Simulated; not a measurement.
## Geometry relaxation, with input and output: EuMn2Sb2 (part 1 of 2)

System: EuMn2Sb2 (P-3m1, 5 atoms in the cell).
Method: DFT PBEsol, scalar-relativistic, plane waves, PAW, spin-polarised.

The structure derives from an entry of the Crystallography Open Database. Figures and captions count atoms from 1; the log counts them from 0 in places.

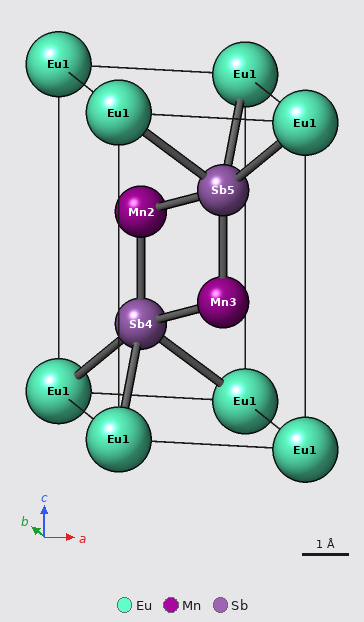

Figure 1. The starting structure (ball-and-stick view of the cell of the calculation, seen slightly off an axis; atoms are numbered from 1 in the order of the input). An atom can appear more than once, as a periodic image. Near neighbours in the periodic cell (some may lie outside the picture): Eu has 6 Sb at 3.15 Å; Mn has 4 Sb at 2.58 to 2.61 Å; Sb has 3 Eu at 3.15 Å and 4 Mn at 2.58 to 2.61 Å.

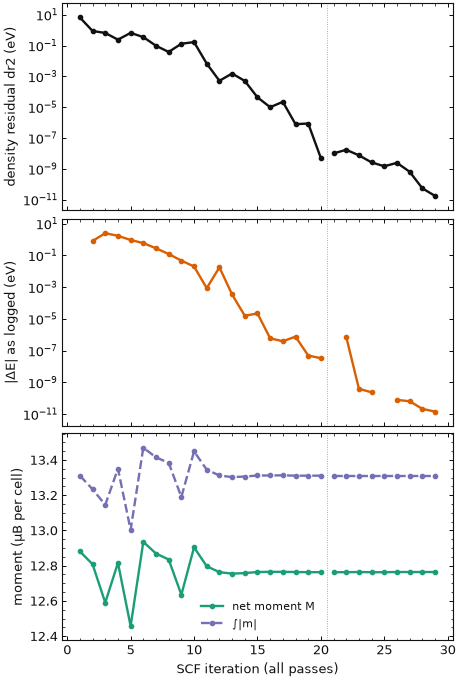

Figure 2. Convergence of the self-consistent field: density residual dr2, size of the energy change and magnetic moment against the SCF iteration. The dotted lines part the SCF passes of the relaxation: geometry steps, rejected trials and re-solves on a re-selected basis. The passes take 20 and 9 iterations. The net moment goes from 12.9 to 12.8 μB per cell.

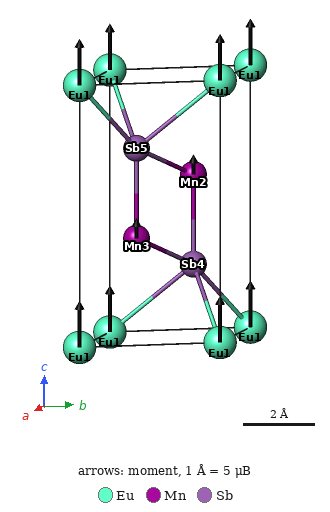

Figure 3. Magnetic moments of the sites as black arrows (ball-and-stick view of the cell of the calculation, seen slightly off an axis; atoms are numbered from 1 in the order of the input); small moments hardly show. The run is collinear, so the axis drawn is arbitrary. Site moments: Eu1 (6.69 μB); Mn2, Mn3 (2.87 μB); Sb4, Sb5 (−0.08 μB). They are counted near the atoms and needn't add up to the moment of the cell.

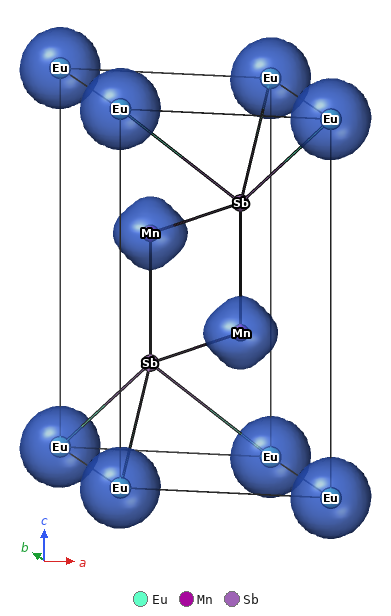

Figure 4. Isosurface of the magnetisation density (up minus down) at +0.5 e/Å³ (blue), seen slightly off an axis. Sticks mark near contacts. The outline is the cell set on symmetry axes. The cell of the calculation (5 atoms) carries 12.8 μB net. In a PAW calculation such maps are meaningful between the atoms, not at the nuclei.

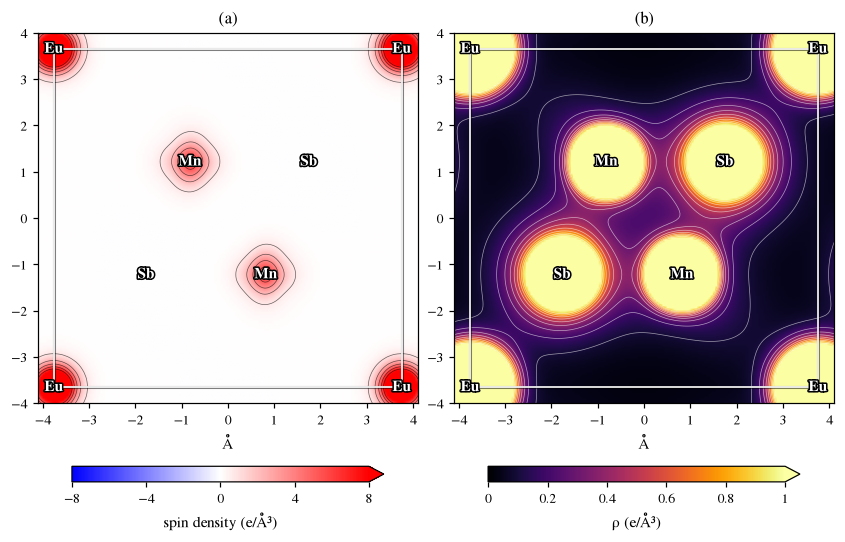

Figure 5. (a) spin density (up minus down); (b) valence charge density (pseudo) on the (110) plane of the conventional cell. The section cuts through Eu, Mn and Sb sites. Mn–Sb (2.58 Å): ρ at the midpoint is about 0.4 e/Å³. Eu–Sb (3.15 Å): ρ is about 0.19 e/Å³ halfway. Away from the nuclei the density in this plane falls to 0.03 e/Å³ at its lowest. The cell of the calculation (5 atoms) carries 12.8 μB net.

These pictures come from the run below.

## The input
```yaml
crystal:
  lattice:
    - [4.219640443, 2.7e-09, 0.0]
    - [-2.1098202238, 3.6543158172, 0.0]
    - [0.0, 0.0, 7.5163459313]
  atoms:
    - { symbol: Eu, position: [0.0, 0.0, 0.0], spin: 7.35 }
    - { symbol: Mn, position: [0.3333333333, 0.6666666667, 0.6088259407], spin: 3.16 }
    - { symbol: Mn, position: [0.6666666667, 0.3333333333, 0.3911740593], spin: 3.16 }
    - { symbol: Sb, position: [0.3333333333, 0.6666666667, 0.2660489978] }
    - { symbol: Sb, position: [0.6666666667, 0.3333333333, 0.7339510022] }
basis:
  ecutwfc: 420
kpoints:
  mp_grid: { grid: [9, 9, 4] }
hamiltonian:
  xc: pbesol
scf:
  occupations: { method: gaussian, width: 0.05 }
  lower_state_search: "off"
output:
  forces: true
  stress: true
  eigenvalues: true
  populations: true
  hubbard: { sites: [{ species: Eu, l: f }] }
  write_density: true
  write_potential: true
  elf: true
  volumetric_format: npy
magnetization:
  spin_polarized: true
relax:
  adjacent_minimum: "off"
  f_tol: 0.005
  max_steps: 80
  cell: { stress_tol: 0.05 }
```

Run as:
```bash
dft run input.yaml --threads 8 --pin off --max-ram 14336MiB --backend cpu --events-out ev --progress --plain --runs-dir out
```

## What the program printed
```
Eu: projections on atomic orbitals take those of the free atom [Kr 4d10] 4f7 5s2 5p6 5d0 6s2, of charge +0.00 (hamiltonian.pseudopotentials.projection_atoms); the dataset's partial waves leave at most 1.0e-3 of an orbital's norm unspanned inside its sphere
Engine: dft, aarch64-unknown-linux-gnu
Pseudopotentials: kind: paw
Pseudopotential: Eu, paw, valence charge 17, recommended cutoff 420 eV (normal), Eu.paw
Pseudopotential: Mn, paw, valence charge 15, recommended cutoff 420 eV (normal), Mn.paw
Pseudopotential: Sb, paw, valence charge 15, recommended cutoff 420 eV (normal), Sb.paw
Functional definition: PBEsol
  exchange = pbesol_x
  correlation = pbesol_c
Crystal: 5 atoms, lattice volume = 115.901 Å³
Basis set: ecut = 420 eV, 2287 PW (Γ), exchange–correlation on 60×60×108 points (8 copies of the dense FFT grid, shifted against one another)
Bands: 55, of which v1, the nominal top of the filled ones, is band 39 counted from 1 (38 counted from 0)
Symmetry: 12 space group operations
Space group: P-3m1 (ITA 164), of the structure as read, at distance tolerance 4.9e-5 Å
Magnetic group: BNS 164.85 (UNI 1315), of the structure as read, at distance tolerance 4.9e-5 Å
k-points: 43 of 324
Non-local potential: Eu, projectors of the file, l = 0: 3, l = 1: 2, l = 2: 2, l = 3: 3
Non-local potential: Mn, projectors of the file, l = 0: 3, l = 1: 2, l = 2: 3, l = 3: 1
Non-local potential: Sb, projectors of the file, l = 0: 2, l = 1: 2, l = 2: 2, l = 3: 2
PAW form: soft (Blöchl's): semilocal exchange-correlation on the pseudo side does not see the compensation charge
PAW frozen core: Eu, regenerated for the run's functional, and the local potential with it (the file was generated under x = pbe(κ = 0.804, μ = 0.2195149727645171), c = pbe(β = 0.06672455060314922))
PAW frozen core: Mn, regenerated for the run's functional, and the local potential with it (the file was generated under x = pbe(κ = 0.804, μ = 0.2195149727645171), c = pbe(β = 0.06672455060314922))
PAW frozen core: Sb, regenerated for the run's functional, and the local potential with it (the file was generated under x = pbe(κ = 0.804, μ = 0.2195149727645171), c = pbe(β = 0.06672455060314922))
PAW one-centre angular grid: Eu, 590 points (default); XC on 64 Gauss nodes
PAW one-centre angular grid: Mn, 590 points (default); XC on 64 Gauss nodes
PAW one-centre angular grid: Sb, 590 points (default); XC on 64 Gauss nodes
Initial density: superposition of atomic densities (chi_scale 0.1, normalization cell)
Starting moments: Σ|m| = 13.67 μB on 3 of 5 sites
Initial wavefunctions: pseudopotential atomic-orbital guess
Functional: x = pbesol(κ = 0.804, μ = 0.12345679012345678), c = pbesol(β = 0.046)
SCF iter   1: F=—  HF=-29216.836404 eV  |F-HF|=—  |Δ(HF+E_count)|=         —  Δρ=1.79e-1 (↑1.79e-1 ↓1.42e-1)  dr2=6.69e0  dr2_m=2.65e1  M=12.881 μB ∫|m|=13.311 μB  β_m=0.30  ethr=3.10e-3  ⟨swp⟩=6.2  Hψ=17619  notcnv=0  defer=7
preconditioner: auto → Kerker (q_TF=auto, 2.549 Å⁻¹)  [metal: Δε(μ)=0.002 eV  Ē_g=8.510 eV  σ=0.050 eV  W_gap=0.03  n_scr=36 (ndim 8)  ℏωp=21.5 eV  f_vac=0.000  D(μ)=5.43/eV (n_scr^D=36)]
spin=Collinear: Kerker preconditioning applied to the charge; magnetization (m = ρ↑ − ρ↓) channel mixes plain (no charge-response kernel on spin).
SCF iter   2: F=—  HF=-29217.649710 eV  |F-HF|=—  |Δ(HF+E_count)|=   8.13e-1  Δρ=1.08e-1 (↑1.08e-1 ↓9.85e-2)  dr2=8.84e-1  dr2_m=1.12e1  M=12.808 μB ∫|m|=13.234 μB  β_m=1.00  ethr=3.10e-3  ⟨swp⟩=3.4  Hψ=9226  notcnv=0  defer=376
SCF iter   3: F=—  HF=-29215.135110 eV  |F-HF|=—  |Δ(HF+E_count)|=    2.51e0  Δρ=1.16e-2 (↑1.16e-2 ↓1.09e-2)  dr2=6.63e-1  dr2_m=7.31e-2  M=12.590 μB ∫|m|=13.145 μB  β_m=0.30  ethr=1.15e-3  ⟨swp⟩=3.0  Hψ=10011  notcnv=0  defer=381
SCF iter   4: F=—  HF=-29216.848404 eV  |F-HF|=—  |Δ(HF+E_count)|=    1.71e0  Δρ=1.49e-2 (↑1.49e-2 ↓8.15e-3)  dr2=2.43e-1  dr2_m=9.73e-2  M=12.816 μB ∫|m|=13.351 μB  β_m=1.00  ethr=8.61e-4  ⟨swp⟩=2.4  Hψ=6609  notcnv=0  defer=381
SCF iter   5: F=—  HF=-29217.785964 eV  |F-HF|=—  |Δ(HF+E_count)|=   9.38e-1  Δρ=2.29e-2 (↑2.29e-2 ↓3.17e-3)  dr2=6.69e-1  dr2_m=1.50e-1  M=12.457 μB ∫|m|=13.003 μB  β_m=0.30  ethr=3.16e-4  ⟨swp⟩=3.5  Hψ=9713  notcnv=0  defer=342
SCF iter   6: F=—  HF=-29218.383208 eV  |F-HF|=—  |Δ(HF+E_count)|=   5.97e-1  Δρ=1.36e-2 (↑1.36e-2 ↓5.61e-3)  dr2=3.57e-1  dr2_m=5.27e-2  M=12.935 μB ∫|m|=13.470 μB  β_m=1.00  ethr=3.16e-4  ⟨swp⟩=2.9  Hψ=7544  notcnv=0  defer=332
SCF iter   7: F=—  HF=-29218.664410 eV  |F-HF|=—  |Δ(HF+E_count)|=   2.81e-1  Δρ=6.88e-3 (↑6.88e-3 ↓2.16e-3)  dr2=9.79e-2  dr2_m=8.83e-3  M=12.869 μB ∫|m|=13.415 μB  β_m=1.00  ethr=3.16e-4  ⟨swp⟩=2.6  Hψ=8951  notcnv=0  defer=328
SCF iter   8: F=—  HF=-29218.787697 eV  |F-HF|=—  |Δ(HF+E_count)|=   1.23e-1  Δρ=4.32e-3 (↑4.32e-3 ↓1.28e-3)  dr2=3.87e-2  dr2_m=3.57e-3  M=12.835 μB ∫|m|=13.384 μB  β_m=0.30  ethr=1.27e-4  ⟨swp⟩=2.3  Hψ=7609  notcnv=0  defer=328
Mixer restart at iter 8: flushing history
spin-set hold released at iteration 8 (site moments contracting): the magnetisation degrees of freedom join the quasi-Newton model from the next iteration; the mixer history was flushed
SCF iter   9: F=—  HF=-29218.834686 eV  |F-HF|=—  |Δ(HF+E_count)|=   4.70e-2  Δρ=9.36e-3 (↑9.36e-3 ↓3.34e-3)  dr2=1.32e-1  dr2_m=2.89e-2  M=12.635 μB ∫|m|=13.190 μB  β_m=0.29  ethr=5.03e-5  ⟨swp⟩=2.5  Hψ=7348  notcnv=0  defer=328
SCF iter  10: F=—  HF=-29218.854789 eV  |F-HF|=—  |Δ(HF+E_count)|=   2.01e-2  Δρ=9.25e-3 (↑9.25e-3 ↓2.54e-3)  dr2=1.69e-1  dr2_m=1.91e-2  M=12.904 μB ∫|m|=13.449 μB  β_m=0.09  ethr=5.03e-5  ⟨swp⟩=2.5  Hψ=7742  notcnv=0  defer=328
SCF iter  11: F=—  HF=-29218.855658 eV  |F-HF|=—  |Δ(HF+E_count)|=   8.69e-4  Δρ=1.44e-3 (↑1.44e-3 ↓8.84e-4)  dr2=6.78e-3  dr2_m=3.38e-4  M=12.797 μB ∫|m|=13.345 μB  β_m=0.18  ethr=5.03e-5  ⟨swp⟩=2.4  Hψ=6040  notcnv=0  defer=325
SCF iter  12: F=—  HF=-29218.873333 eV  |F-HF|=—  |Δ(HF+E_count)|=   1.77e-2  Δρ=1.03e-3 (↑1.03e-3 ↓6.12e-4)  dr2=5.22e-4  dr2_m=6.53e-4  M=12.763 μB ∫|m|=13.312 μB  β_m=0.60  ethr=8.81e-6  ⟨swp⟩=2.3  Hψ=7147  notcnv=0  defer=318
SCF iter  13: F=—  HF=-29218.873680 eV  |F-HF|=—  |Δ(HF+E_count)|=   3.47e-4  Δρ=1.23e-3 (↑1.23e-3 ↓4.23e-4)  dr2=1.54e-3  dr2_m=5.85e-4  M=12.755 μB ∫|m|=13.303 μB  β_m=0.60  ethr=6.78e-7  ⟨swp⟩=2.0  Hψ=5347  notcnv=0  defer=317
SCF iter  14: F=—  HF=-29218.873695 eV  |F-HF|=—  |Δ(HF+E_count)|=   1.58e-5  Δρ=5.84e-4 (↑5.84e-4 ↓1.71e-4)  dr2=5.12e-4  dr2_m=9.26e-5  M=12.758 μB ∫|m|=13.306 μB  β_m=0.80  ethr=6.78e-7  ⟨swp⟩=2.0  Hψ=5347  notcnv=0  defer=317
SCF iter  15: F=—  HF=-29218.873673 eV  |F-HF|=—  |Δ(HF+E_count)|=   2.23e-5  Δρ=1.11e-4 (↑6.40e-5 ↓1.11e-4)  dr2=4.42e-5  dr2_m=1.08e-6  M=12.764 μB ∫|m|=13.312 μB  β_m=0.73  ethr=6.65e-7  ⟨swp⟩=1.0  Hψ=4411  notcnv=0  defer=317
SCF iter  16: F=—  HF=-29218.873674 eV  |F-HF|=—  |Δ(HF+E_count)|=   6.03e-7  Δρ=6.20e-5 (↑6.20e-5 ↓2.18e-5)  dr2=1.01e-5  dr2_m=6.35e-7  M=12.765 μB ∫|m|=13.312 μB  β_m=0.76  ethr=5.74e-8  ⟨swp⟩=2.0  Hψ=5446  notcnv=0  defer=317
SCF iter  17: F=—  HF=-29218.873674 eV  |F-HF|=—  |Δ(HF+E_count)|=   3.94e-7  Δρ=1.06e-4 (↑1.06e-4 ↓2.80e-5)  dr2=2.25e-5  dr2_m=2.73e-6  M=12.765 μB ∫|m|=13.313 μB  β_m=0.74  ethr=1.31e-8  ⟨swp⟩=2.1  Hψ=5619  notcnv=0  defer=317  recentre
SCF iter  18: F=—  HF=-29218.873673 eV  |F-HF|=—  |Δ(HF+E_count)|=   7.70e-7  Δρ=2.35e-5 (↑2.35e-5 ↓5.75e-6)  dr2=8.00e-7  dr2_m=1.12e-7  M=12.764 μB ∫|m|=13.311 μB  β_m=0.71  ethr=1.31e-8  ⟨swp⟩=1.1  Hψ=4438  notcnv=0  defer=317
SCF iter  19: F=—  HF=-29218.873673 eV  |F-HF|=—  |Δ(HF+E_count)|=   4.98e-8  Δρ=2.17e-5 (↑2.17e-5 ↓7.46e-6)  dr2=8.84e-7  dr2_m=1.28e-7  M=12.763 μB ∫|m|=13.311 μB  β_m=0.71  ethr=1.04e-9  ⟨swp⟩=2.0  Hψ=5271  notcnv=0  defer=317
SCF iter  20: F=-29218.873673 eV  HF=-29218.873673 eV  |F-HF|=1.07e-9  |Δ(HF+E_count)|=   3.35e-8  Δρ=1.05e-6 (↑9.99e-7 ↓1.05e-6)  dr2=5.01e-9  dr2_m=4.25e-10  M=12.763 μB ∫|m|=13.311 μB  ethr=1.30e-10  ⟨swp⟩=14.8  Hψ=32784  notcnv=0
SCF 1 converged in 20 iterations: F = -29218.873673 eV  dr2 = 5.01e-9
  greatest PAW one-centre occupation: 1.002 electrons in one spin orbital (limit 2), on the Mn atom at site 2 (counted from 0), in its partial waves of l = 1
relax step   1: F+E_penalty+E_count = -29218.87367328 eV  Δ(F+E_penalty+E_count) = +0.000e0 eV  max|allowed force component| = 2.053e-4 eV/Å  Δτ_max = 0.0000 Å  P = -0.013 GPa  Ω = 115.901 Å³  (20 SCF iters, dr2 threshold 1.00e-7 eV, accepted)
Initial density: handed on by an earlier stage of this run
Starting moments: Σ|m| = 13.67 μB on 3 of 5 sites; this step starts from the density that it was given
Initial wavefunctions: pseudopotential atomic-orbital guess (no wavefunctions were taken with the density)
iter 1 solved again at ethr=3.27e-7 eV; its pass at ethr=3.10e-3 eV (dr2=2.52e-4 eV) is discarded
```

The PBEsol cell relaxation behind this (5 atoms in its input) took 17 s on 8 threads of Arm Neoverse V1, with a peak memory of 0.9 GiB. The host was shared, so the time is rough. The program was a development build.
